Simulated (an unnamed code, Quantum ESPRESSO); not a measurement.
# GaN (P6_3mc): zone-centre phonons

Which modes does GaN (P6_3mc) have at the zone centre?

Program: Quantum ESPRESSO 7.5. Level of theory: DFT LDA, scalar-relativistic, plane waves, JTH PAW pseudopotentials. Results are calculated unless marked as measured.

**What experiment says.**

“Vacancy defect in bulk and at (10overline10) surface of GaN: A combined first-principles theoretical and experimental analysis” (2017, arxiv:1710.05670) quotes from earlier work for GaN, wurtzite (bulk w-GaN, literature): lattice constant a (a, Expt. column of Table I) 3.189 Å; lattice constant c (c, Expt. column of Table I) 5.186 Å.

“Temperature dependent photon emission spectra of free excitons in phonon field of GaN” (2005, arxiv:cond-mat/0501724) quotes from earlier work for GaN, wurtzite (literature value used as model input): static dielectric constant (low-frequency dielectric constant, quoted measured value) 8.9 [literature value used as a model input; the paper later calls it measured; direction and …].

For GaN, wurtzite ((0001) GaN substrate, no acoustic wave, 300 K), “Optical phonon modulation in semiconductors by surface acoustic waves” (2016, arxiv:1601.01883) gives, by Raman backscattering, 473 nm excitation: Raman mode (E2(high)) 570 cm⁻¹.

Most raw output is cut from this account.

The database entry behind the starting cell differs from later determinations by our own check (about 0.3 % short, ideal inner coordinate), so it need not match the best structure at ambient conditions.

## (1) Starting point

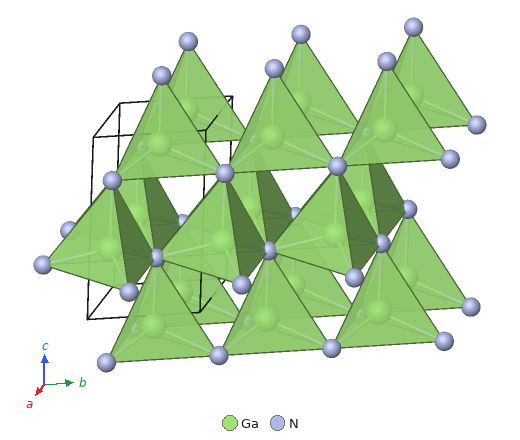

Start, viewed slightly off an axis; gallium green, nitrogen light blue. 2×3×1 cells are drawn. Some periodic images of atoms are drawn too.

## (2) A first look

Before anything dear is run, a loose run with smearing shows whether this is a metal and how far the cell is from rest.

Input file probe.in:

```
&control
   calculation = 'scf'
   prefix = 'x'
   outdir = './tmp'
   pseudo_dir = './pseudo'
   tprnfor = .true.
   tstress = .true.
   verbosity = 'high'
/
&system
   ibrav = 4
   celldm(1) = 6.00932908
   celldm(3) = 1.6245283
   nat = 4
   ntyp = 2
   ecutwfc = 50.0
   ecutrho = 250.0
   occupations = 'smearing'
   smearing = 'gaussian'
   degauss = 0.01
/
&electrons
   conv_thr = 1.0d-07
   mixing_beta = 0.7
   electron_maxstep = 100
/
ATOMIC_SPECIES
 Ga     69.7230  Ga.upf
 N      14.0070  N.upf
ATOMIC_POSITIONS crystal
 Ga     0.333333330   0.666666670   0.000000000
 Ga     0.666666670   0.333333330   0.500000000
 N      0.333333330   0.666666670   0.375000000
 N      0.666666670   0.333333330   0.875000000
K_POINTS automatic
 6 6 4 0 0 0
```

Started as:

```
$ OMP_NUM_THREADS=1 mpirun -n 4 pw.x -nk 4 -in probe.in > probe.out
```

Numbers from this step:

| Item | Value |
| --- | --- |
| volume per atom | 11.31 Å³ |
| pressure | -3.797 GPa |
| gap on the k-mesh | 1.965 eV |

A gap of 2.0 eV opens on this mesh, so the crystal is taken as an insulator; the start stands at -3.8 GPa.

## (3) Relaxation

The relaxation runs at a cutoff a fifth above that of the response, since stress converges more slowly with the basis than frequencies do. Forces and stress are brought to rest with tight thresholds.

Input file relax.in:

```
&control
   calculation = 'vc-relax'
   prefix = 'x'
   outdir = './tmp'
   pseudo_dir = './pseudo'
   tprnfor = .true.
   tstress = .true.
   forc_conv_thr = 2.0d-05
   etot_conv_thr = 1.0d-07
   nstep = 40
/
&system
   ibrav = 4
   celldm(1) = 6.00932908
   celldm(3) = 1.6245283
   nat = 4
   ntyp = 2
   ecutwfc = 60
   ecutrho = 300.0
   occupations = 'fixed'
   nbnd = 20
/
&electrons
   conv_thr = 1.0d-11
   mixing_beta = 0.7
   electron_maxstep = 100
/
&ions
/
&cell
   press_conv_thr = 0.2
/
ATOMIC_SPECIES
 Ga     69.7230  Ga.upf
 N      14.0070  N.upf
ATOMIC_POSITIONS crystal
 Ga     0.333333330   0.666666670   0.000000000
 Ga     0.666666670   0.333333330   0.500000000
 N      0.333333330   0.666666670   0.375000000
 N      0.666666670   0.333333330   0.875000000
K_POINTS automatic
 9 9 6 0 0 0
```

Started as:

```
$ OMP_NUM_THREADS=1 mpirun -n 4 pw.x -nk 4 -in relax.in > relax.out
```

The steps of the relaxation:

| step | energy less that of the first step (eV) | largest force (eV/Å) | pressure (GPa) | volume (Å³) |
| --- | --- | --- | --- | --- |
| 1 | 0.0000 | 0.1258 | -4.23 | 45.24 |
| 2 | -0.0149 | 0.0238 | -0.08 | 44.27 |
| 3 | -0.0150 | 0.0071 | 0.02 | 44.25 |
| 4 | -0.0150 | 0.0030 | 0.01 | 44.25 |
| 5 | -0.0150 | 0.0005 | 0.00 | 44.26 |
| 6 | -0.0150 | 0.0002 | 0.00 | 44.26 |
| 7 | -0.0145 | 0.0003 | 0.02 | 44.26 |

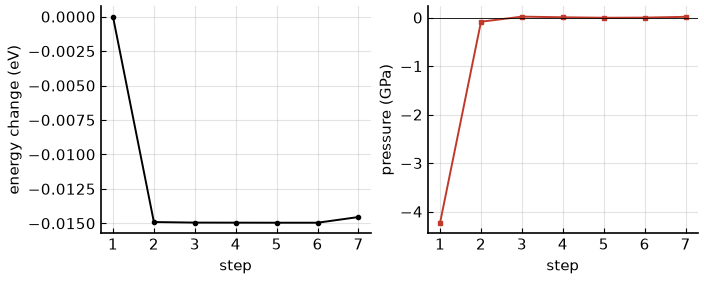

Energy and pressure along the relaxation.

| conventional cell, symmetrised | before | after | change |
| --- | --- | --- | --- |
| a (Å) | 3.180 | 3.153 | -0.9 % |
| b (Å) | 3.180 | 3.153 | -0.9 % |
| c (Å) | 5.166 | 5.141 | -0.5 % |
| volume (Å³/atom) | 11.31 | 11.06 | -2.2 % |

The relaxed structure:

```xyz
4
Lattice="3.1529 0.0000 0.0000 -1.5765 2.7305 0.0000 0.0000 0.0000 5.1406" Properties=species:S:1:pos:R:3 pbc="T T T"
Ga    0.0000    1.8203   -0.0036
Ga    1.5765    0.9102    2.5668
N     0.0000    1.8203    1.9313
N     1.5765    0.9102    4.5016
```

The last row of the table of steps is pw.x's closing run on a basis chosen anew for the final cell, so its energy can jump.

This step gave:

| Quantity | Value |
| --- | --- |
| volume per atom | 11.06 Å³ |
| pressure | 0.01533 GPa |
| gap on the k-mesh | 2.115 eV |

The volume changes by -2.2 % from the cell with which this run began.

## (4) Self-consistent run for the response

The response is built on this ground state, so it is converged far tighter than an energy would need. With a gap, occupations are fixed, which also allows the response to an electric field.

Input file scf.in:

```
&control
   calculation = 'scf'
   prefix = 'x'
   outdir = './tmp'
   pseudo_dir = './pseudo'
   tprnfor = .true.
   tstress = .true.
/
&system
   ibrav = 4
   celldm(1) = 5.95812409
   celldm(3) = 1.63044675
   nat = 4
   ntyp = 2
   ecutwfc = 50.0
   ecutrho = 250.0
   occupations = 'fixed'
   nbnd = 20
/
&electrons
   conv_thr = 1.0d-12
   mixing_beta = 0.7
   electron_maxstep = 100
/
ATOMIC_SPECIES
 Ga     69.7230  Ga.upf
 N      14.0070  N.upf
ATOMIC_POSITIONS crystal
 Ga     0.333333333   0.666666667  -0.000692288
 Ga     0.666666667   0.333333333   0.499307712
 N      0.333333333   0.666666667   0.375692288
 N      0.666666667   0.333333333   0.875692288
K_POINTS automatic
 9 9 6 0 0 0
```

Started as:

```
$ OMP_NUM_THREADS=1 mpirun -n 4 pw.x -nk 4 -in scf.in > scf.out
```

This step gave:

| Property | Result |
| --- | --- |
| pressure | -0.326 GPa |

The cell stands at -0.33 GPa, close enough for stiff modes, while soft ones can move.

## (5) Zone-centre response

At q = 0 one unit cell holds all displacements; symmetry groups them into irreducible representations that are solved one by one. The response to a field gives ε∞ and the Born charges, which polar modes need.

Input file ph.in:

```
phonons
&inputph
   prefix = 'x'
   outdir = './tmp'
   fildyn = 'g.dyn'
   tr2_ph = 1.0d-18
   epsil = .true.
/
0.000000000000 0.000000000000 0.000000000000
```

Started as:

```
$ OMP_NUM_THREADS=1 mpirun -n 4 ph.x -nk 4 -in ph.in > ph.out
```

Read from the output:

```yaml
miss_of_the_charge_sum_rule: 0.01780 e
largest_acoustic_frequency_at_the_zone_centre_before_the_sum_rule: 2.92 cm⁻¹
highest_optical_zone_centre_mode_no_lo_to_term: 698.7 cm⁻¹
lowest_optical_zone_centre_mode: 139.7 cm⁻¹
mean_high_frequency_dielectric_constant: 5.690
largest_born_charge_in_size_third_of_the_trace: 2.633 e
```

Born charge (rows field, columns displacement), before the sum rule (e), principal values of the symmetric part by kind of site:

| atom | atoms with these values | low | middle | high | mean |
| --- | --- | --- | --- | --- | --- |
| Ga1 | 2 | 2.58 | 2.58 | 2.72 | 2.62 |
| N3 | 2 | -2.72 | -2.59 | -2.59 | -2.63 |

In full for Ga1:

```
2.58 0.00 0.00
0.00 2.58 0.00
0.00 0.00 2.72
```

High-frequency dielectric tensor:

```
5.64 0.00 0.00
0.00 5.64 0.00
0.00 0.00 5.79
```

The acoustic modes at Γ come out as far as 2.9 cm⁻¹ from zero, where they should vanish, a small numerical error; the Born charges miss their sum rule by 0.018 e, which is good.

## (6) Modes with the sum rule

A rigid shift of the crystal must cost nothing, but grids and finite bases break this; the acoustic sum rule is imposed before the matrix is diagonalised again. With Born charges the intensities follow, and the static dielectric tensor.

Input file dynmat.in:

```
&input
   fildyn = 'g.dyn'
   asr = 'crystal'
   fileig = 'dynmat.eig'
   lperm = .true.
/
```

Started as:

```
$ dynmat.x -in dynmat.in > dynmat.out
```

This step gave:

- mean static dielectric constant: 10.01

Unit eigenvectors of the mass-weighted matrix after the sum rule; no LO-TO term. The modes at Γ (shares of kinetic energy by element, %):

| mode | frequency (cm⁻¹) | symmetry | Ga % | N % |
| --- | --- | --- | --- | --- |
| 1 | 0.0 | acoustic | 83 | 17 |
| 2 | 0.0 | acoustic | 83 | 17 |
| 3 | 0.0 | acoustic | 83 | 17 |
| 4 | 139.7 | E2 | 88 | 12 |
| 5 | 139.7 | E2 | 88 | 12 |
| 6 | 336.5 | B1 | 100 | 0 |
| 7 | 538.3 | A1 | 17 | 83 |
| 8 | 560.2 | E1 | 17 | 83 |
| 9 | 560.2 | E1 | 17 | 83 |
| 10 | 569.7 | E2 | 12 | 88 |
| 11 | 569.7 | E2 | 12 | 88 |
| 12 | 698.7 | B1 | 0 | 100 |

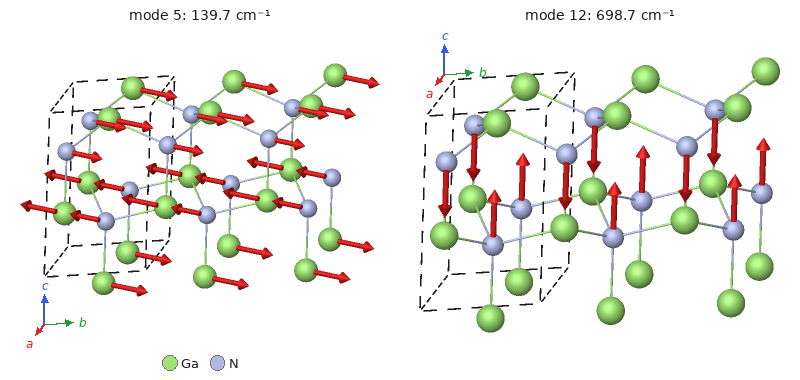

Displacement patterns of modes 5 and 12 at Γ; arrows are exaggerated. 2×3×1 cells are drawn. Some periodic images of atoms are drawn too.

Degenerate modes summed, no LO-TO term. Infrared lines, with heights relative to the strongest:

| position (cm⁻¹) | lines merged | label | IR intensity, relative |
| --- | --- | --- | --- |
| 140 | 2 | E2 | 0.0 |
| 336 | 1 | B1 | 0.0 |
| 538 | 1 | A1 | 55 |
| 560 | 2 | E1 | 100 |
| 570 | 2 | E2 | 0.0 |
| 699 | 1 | B1 | 0.0 |

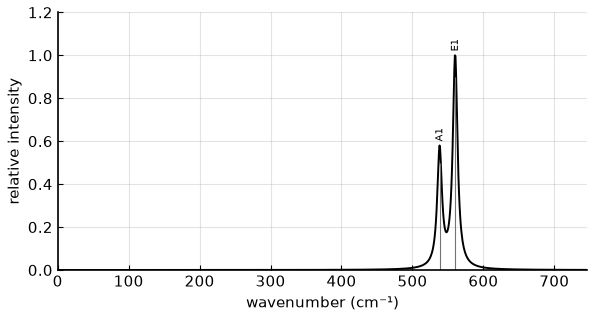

The infrared spectrum, broadened with Lorentzians of width 8 cm⁻¹; bars mark the lines.

Static dielectric tensor (ions relaxed, fixed cell):

```
 9.70  0.00  0.00
 0.00  9.70  0.00
 0.00  0.00 10.65
```

The rule moves no optical mode by more than 0.1 cm⁻¹.

## (7) Sum rules set otherwise: a sum rule for molecules or wires on a crystal

This rule also removes rotations, which suits molecules and not a crystal; it is tried to see the harm.

Input file dynmat.in:

```
&input
   fildyn = 'g.dyn'
   asr = 'zero-dim'
   fileig = 'dynmat.eig'
   lperm = .true.
/
```

Started as:

```
$ dynmat.x -in dynmat.in > dynmat.out
```

The run ended normally, but on settings that are not sound.

The fault: a sum rule for molecules or wires on a crystal; 3 optical modes are projected out to zero frequency, as if they were rotations, and the static dielectric tensor is spoilt.

For a crystal the rule has to be 'simple' or 'crystal'.

Zone-centre frequencies as printed; negative means imaginary. Modes:

| mode | frequency (cm⁻¹) |
| --- | --- |
| 1 | 0 |
| 2 | 0 |
| 3 | 0 |
| 4 | 0 |
| 5 | 0 |
| 6 | 0 |
| 7 | 161.6 |
| 8 | 193.8 |
| 9 | 382.3 |
| 10 | 538.3 |
| 11 | 563.9 |
| 12 | 687.1 |

## (8) Sum rules set otherwise (asr simple)

The rule can be imposed in more than one way; the choices should agree where the raw error is small.

Input file dynmat.in:

```
&input
   fildyn = 'g.dyn'
   asr = 'simple'
   fileig = 'dynmat.eig'
   lperm = .true.
/
```

Started as:

```
$ dynmat.x -in dynmat.in > dynmat.out
```

Zone-centre frequencies as printed; negative means imaginary. Modes:

| mode | frequency (cm⁻¹) |
| --- | --- |
| 1 | 0 |
| 2 | 0 |
| 3 | 0 |
| 4 | 139.7 |
| 5 | 139.7 |
| 6 | 336.4 |
| 7 | 538.3 |
| 8 | 560.2 |
| 9 | 560.2 |
| 10 | 569.7 |
| 11 | 569.7 |
| 12 | 698.7 |

Against the first rule no mode moves by more than 0.1 cm⁻¹.

## (9) Modes along a direction of q (1 0 0)

A longitudinal polar mode sets up a macroscopic field that stiffens it; the term hangs on the direction from which q goes to zero.

Input file dynmat.in:

```
&input
   fildyn = 'g.dyn'
   asr = 'crystal'
   fileig = 'dynmat.eig'
   q(1) = 1.0
   q(2) = 0.0
   q(3) = 0.0
/
```

Started as:

```
$ dynmat.x -in dynmat.in > dynmat.out
```

This step gave:

```yaml
highest_mode_moved_by_the_lo_to_term: 734.5 cm⁻¹
```

Zone-centre frequencies as printed; negative means imaginary. Modes:

| mode | frequency (cm⁻¹) |
| --- | --- |
| 1 | 0 |
| 2 | 0 |
| 3 | 0 |
| 4 | 139.7 |
| 5 | 139.7 |
| 6 | 336.5 |
| 7 | 538.3 |
| 8 | 560.2 |
| 9 | 569.7 |
| 10 | 569.7 |
| 11 | 698.7 |
| 12 | 734.5 |

The field moves one mode, from 560 to 734 cm⁻¹; the others stay.

## (10) Modes along a direction of q (0 0 1)

Input file dynmat.in:

```
&input
   fildyn = 'g.dyn'
   asr = 'crystal'
   fileig = 'dynmat.eig'
   q(1) = 0.0
   q(2) = 0.0
   q(3) = 1.0
/
```

Started as:

```
$ dynmat.x -in dynmat.in > dynmat.out
```

Numbers from this step:

```
highest mode moved by the LO-TO term : 730.1 cm⁻¹
```

Zone-centre frequencies as printed; negative means imaginary. Modes:

| mode | frequency (cm⁻¹) |
| --- | --- |
| 1 | 0 |
| 2 | 0 |
| 3 | 0 |
| 4 | 139.7 |
| 5 | 139.7 |
| 6 | 336.5 |
| 7 | 560.2 |
| 8 | 560.2 |
| 9 | 569.7 |
| 10 | 569.7 |
| 11 | 698.7 |
| 12 | 730.1 |

The field moves one mode, from 538 to 730 cm⁻¹; the others stay.

## (11) Modes along a direction of q (1 1 1)

Input file dynmat.in:

```
&input
   fildyn = 'g.dyn'
   asr = 'crystal'
   fileig = 'dynmat.eig'
   q(1) = 1.0
   q(2) = 1.0
   q(3) = 1.0
/
```

Started as:

```
$ dynmat.x -in dynmat.in > dynmat.out
```

This step gave:

```
highest mode moved by the LO-TO term : 733.1 cm⁻¹
```

Zone-centre frequencies as printed; negative means imaginary. Modes:

| mode | frequency (cm⁻¹) |
| --- | --- |
| 1 | 0 |
| 2 | 0 |
| 3 | 0 |
| 4 | 139.7 |
| 5 | 139.7 |
| 6 | 336.5 |
| 7 | 545.7 |
| 8 | 560.2 |
| 9 | 569.7 |
| 10 | 569.7 |
| 11 | 698.7 |
| 12 | 733.1 |

The field moves 2 modes; the highest of them now lies at 733 cm⁻¹, where the highest that moved away lay at 560.

## (12) A second program

The same cell goes through another code, with its own cutoff. The potentials differ. Its k mesh is centred on Γ.

This step: DFT LDA, scalar-relativistic, plane waves, PseudoDojo norm-conserving pseudopotentials (unnamed code).

Input file input.yaml:

```yaml
crystal:
  lattice:
    - [3.1529034889, 0.0, 0.0]
    - [-1.5764517445, 2.7304945171, 0.0]
    - [0.0, 0.0, 5.140641243]
  atoms:
    - { symbol: Ga, position: [0.3333333333, 0.6666666667, -0.0006922875] }
    - { symbol: Ga, position: [0.6666666667, 0.3333333333, 0.4993077125] }
    - { symbol: "N", position: [0.3333333333, 0.6666666667, 0.3756922875] }
    - { symbol: "N", position: [0.6666666667, 0.3333333333, 0.8756922875] }
kpoints:
  mp_grid: { grid: [9, 9, 6] }
hamiltonian:
  xc: lda
  pseudopotentials: { kind: nc, accuracy: standard }
scf:
  occupations: { method: fixed }
output:
  eigenvalues: true
phonons:
  method: dfpt
  dielectric: true
  rigid_motions: translations
```

Started as:

```
$ dft run input.yaml --threads 4 --pin off --max-ram 16384MiB --backend cpu --events-out ev --progress --plain --runs-dir out
```

Wall time 2.6 min (4 threads); peak memory 2.2 GiB; 9.8 min of CPU time.

Read from the output:

```yaml
gap_on_the_k_mesh: 2.163 eV
sum_rule_residual_before_enforcement: 2.59e-4 eV/Å²
miss_of_the_charge_sum_rule: 0.003096 e
estimated_error_of_the_dielectric_tensor: 0.01571
estimated_error_of_the_born_charges: 0.02030 e
highest_optical_zone_centre_mode_no_lo_to_term: 697.7 cm⁻¹
lowest_optical_zone_centre_mode: 140.3 cm⁻¹
mean_high_frequency_dielectric_constant: 5.691
largest_born_charge_in_size_third_of_the_trace: 2.646 e
mean_static_dielectric_constant: 10.09
highest_mode_moved_by_the_lo_to_term: 736.0 cm⁻¹
```

Transverse modes. Lines of the infrared spectrum (strongest = 100):

| position (cm⁻¹) | label | IR intensity ((D/Å)²/amu), degenerate modes summed, relative |
| --- | --- | --- |
| 140 | E2 | 0.0 |
| 335 | B1 | 0.0 |
| 537 | A1 | 55 |
| 559 | E1 | 100 |
| 568 | E2 | 0.0 |
| 698 | B1 | 0.0 |

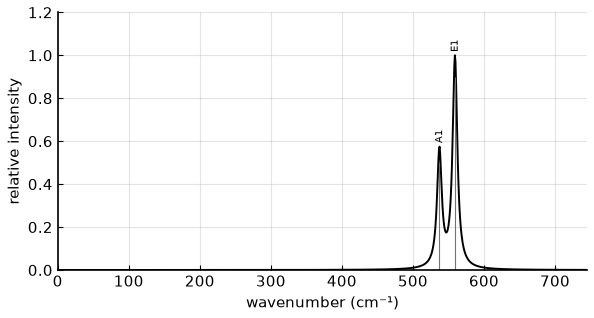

The infrared spectrum, broadened with Lorentzians of width 8 cm⁻¹; bars mark the lines.

The log warns that the force constants on this k mesh are to be taken as unconverged.

## (13) The two compared: QE JTH and the unnamed code, PseudoDojo

Worked out from the results:

```
root-mean-square difference : 1.24 cm⁻¹
largest difference          : 2.01 cm⁻¹
```

Frequencies side by side, by row:

| q (reciprocal lattice) | mode | QE JTH (cm⁻¹) | unnamed code, PseudoDojo (cm⁻¹) |
| --- | --- | --- | --- |
| 0 0 0 | 1 | 0 | 0 |
| 0 0 0 | 2 | 0 | 0 |
| 0 0 0 | 3 | 0 | 0 |
| 0 0 0 | 4 | 139.7 | 140.3 |
| 0 0 0 | 5 | 139.7 | 140.3 |
| 0 0 0 | 6 | 336.5 | 335.4 |
| 0 0 0 | 7 | 538.3 | 537.3 |
| 0 0 0 | 8 | 560.2 | 559.2 |
| 0 0 0 | 9 | 560.2 | 559.2 |
| 0 0 0 | 10 | 569.7 | 567.7 |
| 0 0 0 | 11 | 569.7 | 567.7 |
| 0 0 0 | 12 | 698.7 | 697.7 |

(Part 1 of 2 ends here.)

[Host names and launcher messages were left out of these logs when they were recorded.]

[Logs are printed without paths, hosts, clocks, repeated set-up lines and the standing remarks that a program may print on its own settings, such as how far it seeks lower states.]

[Hosts, paths, dates, database ids (printed as entryN), source tags and the programs' standing remarks are cut or masked in the printed files.]
